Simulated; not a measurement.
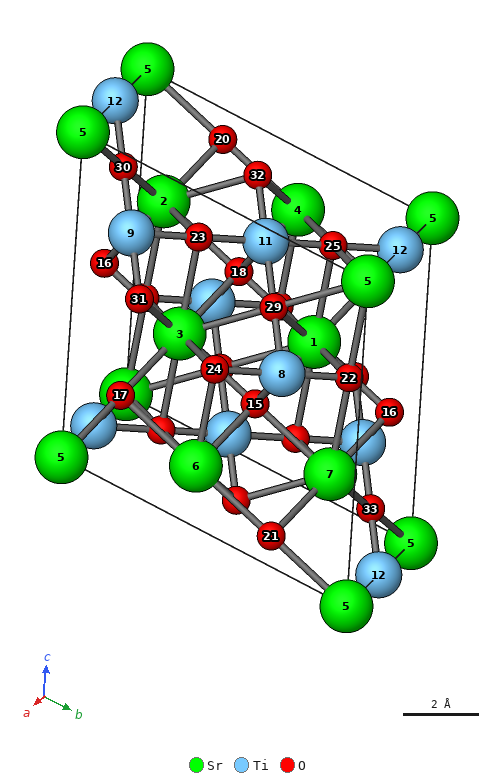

Fig. 1: The structure as given in the input (ball-and-stick view of the cell of the calculation, seen slightly off an axis; atoms are numbered from 1 in the order of the input).

# Single-point calculation, with input and output: SrTiO₃ (part 1 of 2)

The run: single-point calculation of SrTiO₃ (35 atoms in the cell). Method and program: DFT PBE, scalar-relativistic, plane waves, PAW, no spin polarisation.

The structure derives from a Materials Project entry. It belongs to a series of runs on one base structure; here: the perfect crystal in a cell of 35 atoms. Figures and captions count atoms from 1; the log counts them from 0 in places.

Input
```yaml
crystal:
  lattice:
    - [-3.936435135, 3.936435135, -3.936435135]
    - [-3.936435135, 0.0, 7.8728702699]
    - [7.8728702699, 3.936435135, 0.0]
  atoms:
    - { symbol: Sr, position: [0.4285714286, 0.7142857143, 0.5714285714] }
    - { symbol: Sr, position: [0.2857142857, 0.1428571429, 0.7142857143] }
    - { symbol: Sr, position: [0.5714285714, 0.2857142857, 0.4285714286] }
    - { symbol: Sr, position: [0.1428571429, 0.5714285714, 0.8571428571] }
    - { symbol: Sr, position: [0.0, 0.0, 0.0] }
    - { symbol: Sr, position: [0.8571428571, 0.4285714286, 0.1428571429] }
    - { symbol: Sr, position: [0.7142857143, 0.8571428571, 0.2857142857] }
    - { symbol: Ti, position: [0.9285714286, 0.7142857143, 0.5714285714] }
    - { symbol: Ti, position: [0.7857142857, 0.1428571429, 0.7142857143] }
    - { symbol: Ti, position: [0.0714285714, 0.2857142857, 0.4285714286] }
    - { symbol: Ti, position: [0.6428571429, 0.5714285714, 0.8571428571] }
    - { symbol: Ti, position: [0.5, 1.0, 0.0] }
    - { symbol: Ti, position: [0.3571428571, 0.4285714286, 0.1428571429] }
    - { symbol: Ti, position: [0.2142857143, 0.8571428571, 0.2857142857] }
    - { symbol: O, position: [0.6428571429, 0.5714285714, 0.3571428571] }
    - { symbol: O, position: [0.5, 1.0, 0.5] }
    - { symbol: O, position: [0.7857142857, 0.1428571429, 0.2142857143] }
    - { symbol: O, position: [0.3571428571, 0.4285714286, 0.6428571429] }
    - { symbol: O, position: [0.2142857143, 0.8571428571, 0.7857142857] }
    - { symbol: O, position: [0.0714285714, 0.2857142857, 0.9285714286] }
    - { symbol: O, position: [0.9285714286, 0.7142857143, 0.0714285714] }
    - { symbol: O, position: [0.8571428571, 0.9285714286, 0.6428571429] }
    - { symbol: O, position: [0.7142857143, 0.3571428571, 0.7857142857] }
    - { symbol: O, position: [0.0, 0.5, 0.5] }
    - { symbol: O, position: [0.5714285714, 0.7857142857, 0.9285714286] }
    - { symbol: O, position: [0.4285714286, 0.2142857143, 0.0714285714] }
    - { symbol: O, position: [0.2857142857, 0.6428571429, 0.2142857143] }
    - { symbol: O, position: [0.1428571429, 0.0714285714, 0.3571428571] }
    - { symbol: O, position: [0.7857142857, 0.6428571429, 0.7142857143] }
    - { symbol: O, position: [0.6428571429, 0.0714285714, 0.8571428571] }
    - { symbol: O, position: [0.9285714286, 0.2142857143, 0.5714285714] }
    - { symbol: O, position: [0.5, 0.5, 0.0] }
    - { symbol: O, position: [0.3571428571, 0.9285714286, 0.1428571429] }
    - { symbol: O, position: [0.2142857143, 0.3571428571, 0.2857142857] }
    - { symbol: O, position: [0.0714285714, 0.7857142857, 0.4285714286] }
basis:
  ecutwfc: 420
  xc_grid: 2
kpoints:
  mp_grid: { grid: [3, 3, 3], shift: [0.0, 0.0, 0.0] }
hamiltonian:
  xc: pbe
scf:
  occupations: { method: gaussian, width: 0.02 }
output:
  forces: true
  stress: true
  eigenvalues: true
  write_density: true
  write_potential: true
  elf: true
  volumetric_format: npy
```

Hardware: 8 threads of Intel Xeon (Granite Rapids), 32 GiB of memory available, shared host.

Command:
```bash
dft run input.yaml --threads 8 --pin off --max-ram 16384MiB --backend cpu --events-out ev --progress --plain --runs-dir out
```

Output
```
Engine: dft, x86_64-unknown-linux-gnu
Pseudopotentials: kind: paw
Pseudopotential: Sr, paw, valence charge 10, recommended cutoff 420 eV (normal), Sr.paw
Pseudopotential: Ti, paw, valence charge 12, recommended cutoff 420 eV (normal), Ti.paw
Pseudopotential: O, paw, valence charge 6, recommended cutoff 420 eV (normal), O.paw
Functional definition: PBE
  parameter kappa = 0.804
  parameter beta = 0.06672455060314922
  exchange = pbe_x(kappa = kappa, mu = beta*pi^2/3)
  correlation = pbe_c(beta = beta)
Crystal: 35 atoms, lattice volume = 426.980 Å³
Basis set: ecut = 420 eV, 8365 PW (Γ), exchange–correlation on 96×120×120 points (8 copies of the dense FFT grid, shifted against one another)
Bands: 175, of which v1, the nominal top of the filled ones, is band 140 counted from 1 (139 counted from 0)
Symmetry: 42 space group operations
Space group: Pm-3m (ITA 221), of the structure as read, at distance tolerance 7.5e-5 Å
k-points: 6 of 27
Non-local potential: Sr, projectors of the file, l = 0: 3, l = 1: 2, l = 2: 2
Non-local potential: Ti, projectors of the file, l = 0: 3, l = 1: 2, l = 2: 3, l = 3: 1
Non-local potential: O, projectors of the file, l = 0: 2, l = 1: 2, l = 2: 1
PAW form: soft (Blöchl's): semilocal exchange-correlation on the pseudo side does not see the compensation charge
PAW one-centre angular grid: Sr, 110 points (default); XC on 64 Gauss nodes
PAW one-centre angular grid: Ti, 590 points (default); XC on 64 Gauss nodes
PAW one-centre angular grid: O, 110 points (default); XC on 64 Gauss nodes
Initial density: superposition of atomic densities (neutral atoms: chi_scale 0, normalization atom), corrected by the library's trained network
Initial wavefunctions: pseudopotential atomic-orbital guess
Functional: x = pbe(κ = 0.804, μ = 0.2195149727645171), c = pbe(β = 0.06672455060314922)
SCF iter   1: F=—  HF=-54281.406913 eV  |F-HF|=—  |Δ(HF+E_count)|=         —  Δρ=1.94e-3  dr2=8.94e-3  ethr=1.77e-3  ⟨swp⟩=6.8  Hψ=4654  notcnv=0  defer=14
preconditioner: auto → Resta (q_TF=auto, 2.543 Å⁻¹)  ε∞=5.7  [insulator: Δε(μ)=1.877 eV  Ē_g=11.997 eV  σ=0.020 eV  W_gap=1.00  n_scr=108 (ndim 8)  ℏωp=26.0 eV  f_vac=0.000  D(μ)=0.00/eV (n_scr^D=0)  ε∞_Penn≈5.7]
SCF iter   2: F=—  HF=-54281.411874 eV  |F-HF|=—  |Δ(HF+E_count)|=   4.96e-3  Δρ=9.19e-4  dr2=1.56e-3  ethr=3.19e-6  ⟨swp⟩=3.0  Hψ=2450  notcnv=0  defer=148
SCF iter   3: F=—  HF=-54281.412768 eV  |F-HF|=—  |Δ(HF+E_count)|=   8.94e-4  Δρ=1.30e-4  dr2=8.80e-5  ethr=5.56e-7  ⟨swp⟩=2.0  Hψ=1193  notcnv=0  defer=148
SCF iter   4: F=—  HF=-54281.411863 eV  |F-HF|=—  |Δ(HF+E_count)|=   9.05e-4  Δρ=4.28e-5  dr2=1.29e-5  ethr=3.14e-8  ⟨swp⟩=2.0  Hψ=1219  notcnv=0  defer=148
SCF iter   5: F=—  HF=-54281.411861 eV  |F-HF|=—  |Δ(HF+E_count)|=   1.98e-6  Δρ=1.26e-5  dr2=3.60e-7  ethr=4.61e-9  ⟨swp⟩=2.0  Hψ=1245  notcnv=0  defer=148
SCF iter   6: F=-54281.411861 eV  HF=-54281.411861 eV  |F-HF|=7.54e-9  |Δ(HF+E_count)|=   1.27e-7  Δρ=2.34e-6  dr2=2.68e-8  ethr=3.57e-11  ⟨swp⟩=18.2  Hψ=9607  notcnv=0
SCF 1 converged in 6 iterations: F = -54281.411861 eV  dr2 = 2.68e-8
  greatest PAW one-centre occupation: 0.999 electrons in one spin orbital (limit 2), on the Ti atom at site 13 (counted from 0), in its partial waves of l = 0
SCF converged after 6 iterations
Free energy (F): -54281.411861 eV
Harris-Foulkes:  -54281.411861 eV  (|F-HF|=7.54e-9)
Internal energy: -54281.411861 eV  (E = F + TS)
E sigma→0 (E₀):  -54281.411861 eV
Fermi energy:    10.552388 eV
--- Per-component energies (eV) ---
  E_band       = -1527.867369
  E_kinetic    = 7320.275385
  E_local      = -16902.333576  (includes V_loc(G=0)·N_el)
  E_nonlocal   = 2434.841766
  E_hartree    = 5908.576851
  E_xc         = -3471.660510
  E_vxc        = -4000.768640  (∫ρ·V_xc dr)
  E_paw        = -29493.671633  (= ΣΔE_a)
  E_vpaw       = -2197.085737  (= ΣTr[D̂ρ^β])
  E_aug_tail   = 0.052318  (compensation charges beyond the density's cutoff)
  E_ewald      = -20077.492463
  E_smearing   = -0.000000  (= −TS)
  E_closure    = -0.000000  (closes the sum)
  Σ components = -54281.411861   (vs F -54281.411861, Δ=0.00e0)
--- Forces (eV/Å), atoms counted from 1 ---
  atom   1  Sr    -0.00000000    -0.00000000     0.00000000
  atom   2  Sr     0.00000000     0.00000000    -0.00000000
  atom   3  Sr     0.00000000     0.00000000    -0.00000000
  atom   4  Sr     0.00000000     0.00000000    -0.00000000
  atom   5  Sr     0.00000000     0.00000000    -0.00000000
  atom   6  Sr    -0.00000000     0.00000000    -0.00000000
  atom   7  Sr    -0.00000000     0.00000000    -0.00000000
  atom   8  Ti     0.00000000     0.00000000    -0.00000000
  atom   9  Ti    -0.00000000    -0.00000000     0.00000000
  atom  10  Ti     0.00000000    -0.00000000     0.00000000
  atom  11  Ti     0.00000000     0.00000000     0.00000000
  atom  12  Ti    -0.00000000    -0.00000000    -0.00000000
  atom  13  Ti    -0.00000000    -0.00000000    -0.00000000
  atom  14  Ti     0.00000000     0.00000000     0.00000000
  atom  15  O     -0.00000000    -0.00000000     0.00000000
  atom  16  O      0.00000000     0.00000000     0.00000000
  atom  17  O     -0.00000000     0.00000000     0.00000000
  atom  18  O      0.00000000     0.00000000     0.00000000
  atom  19  O      0.00000000    -0.00000000     0.00000000
  atom  20  O      0.00000000    -0.00000000     0.00000000
  atom  21  O      0.00000000    -0.00000000    -0.00000000
  atom  22  O      0.00000000    -0.00000000     0.00000000
  atom  23  O     -0.00000000    -0.00000000     0.00000000
  atom  24  O     -0.00000000     0.00000000     0.00000000
  atom  25  O      0.00000000    -0.00000000     0.00000000
  atom  26  O     -0.00000000    -0.00000000     0.00000000
  atom  27  O      0.00000000    -0.00000000     0.00000000
  atom  28  O      0.00000000    -0.00000000     0.00000000
  atom  29  O      0.00000000    -0.00000000     0.00000000
  atom  30  O      0.00000000     0.00000000     0.00000000
  atom  31  O     -0.00000000     0.00000000     0.00000000
  atom  32  O      0.00000000     0.00000000     0.00000000
  atom  33  O     -0.00000000     0.00000000    -0.00000000
  atom  34  O     -0.00000000     0.00000000     0.00000000
  atom  35  O      0.00000000     0.00000000     0.00000000
  max |Σ_I F_I| component: 1.03e-25 eV/Å
--- Stress (GPa, compression-positive) ---
        0.004885       0.000463      -0.000463
        0.000463       0.004885       0.000463
       -0.000463       0.000463       0.004885
  P = ⅓ Tr σ = 0.0049 GPa (0.049 kbar)
--- Band table (eV; the first three rows and the last of 6) ---
  k-point 0: bands = ["-46.8339", "-46.8319", "-46.8319", "-46.8319", "-46.8319", "-46.8319", "-46.8319", "-23.1778", "-23.1778", "-23.1778", "-23.1778", "-23.1778", "-23.1778", "-23.1298", "-23.1162", "-23.1162", "-23.1162", "-23.1162", "-23.1162", "-23.1162", "-23.0874", "-23.0874", "-23.0874", "-23.0874", "-23.0874", "-23.0874", "-23.0790", "-23.0790", "-23.0790", "-23.0530", "-23.0530", "-23.0530", "-23.0530", "-23.0530", "-23.0530", "-7.6715", "-7.3811", "-7.3811", "-7.3811", "-7.3811",
      "-7.3811", "-7.3811", "-6.7093", "-6.7093", "-6.7093", "-6.7093", "-6.7093", "-6.7093", "-6.7088", "-6.7088", "-6.5880", "-6.5880", "-6.5880", "-6.5880", "-6.5880", "-6.5880", "-5.1308", "-5.1308", "-5.1308", "-5.1308", "-5.1308", "-5.1308", "-5.1174", "-5.1174", "-5.1174", "-4.8548", "-4.8548", "-4.8548", "-4.8548", "-4.8548", "-4.8548", "-4.7546", "-4.7546", "-4.7546", "-4.7546", "-4.7546", "-4.7546", "5.4316", "5.4316", "5.4316",
      "5.4316", "5.4316", "5.4316", "5.7670", "5.7670", "5.7670", "5.7670", "5.7670", "5.7670", "6.1308", "6.1308", "6.1308", "6.1308", "6.1308", "6.1308", "6.6152", "6.6152", "6.6152", "6.6152", "6.6152", "6.6152", "6.7605", "6.7605", "6.7605", "6.7605", "6.7605", "6.7605", "6.8671", "6.8671", "6.8671", "7.5271", "7.5271", "7.5271", "7.5271", "7.5271", "7.5271", "8.4532", "8.4532", "8.4532", "8.4532",
      "8.4532", "8.4532", "8.5272", "8.5272", "8.5272", "8.5441", "8.5441", "8.5441", "8.5441", "8.5441", "8.5441", "9.1891", "9.1891", "9.1891", "9.1891", "9.1891", "9.1891", "9.3005", "9.3005", "9.3005", "11.5007", "11.5007", "11.5007", "12.8903", "12.8903", "12.8903", "12.8903", "12.8903", "12.8903", "13.3434", "13.3434", "13.3434", "13.3434", "13.3434", "13.3434", "13.4929", "13.4929", "13.4929", "13.4929", "13.4929",
      "13.4929", "13.8368", "13.8368", "15.0706", "15.0706", "15.2478", "15.2478", "15.2478", "15.2478", "15.2478", "15.2478", "15.6687", "16.9507", "16.9507", "16.9507"]
```

The PBE single point behind this (35 atoms in its input) needed 3.8 s of wall time on 8 threads of Intel Xeon 6975P-C (Granite Rapids). The machine was shared, so the time is rough. The program was a development build.
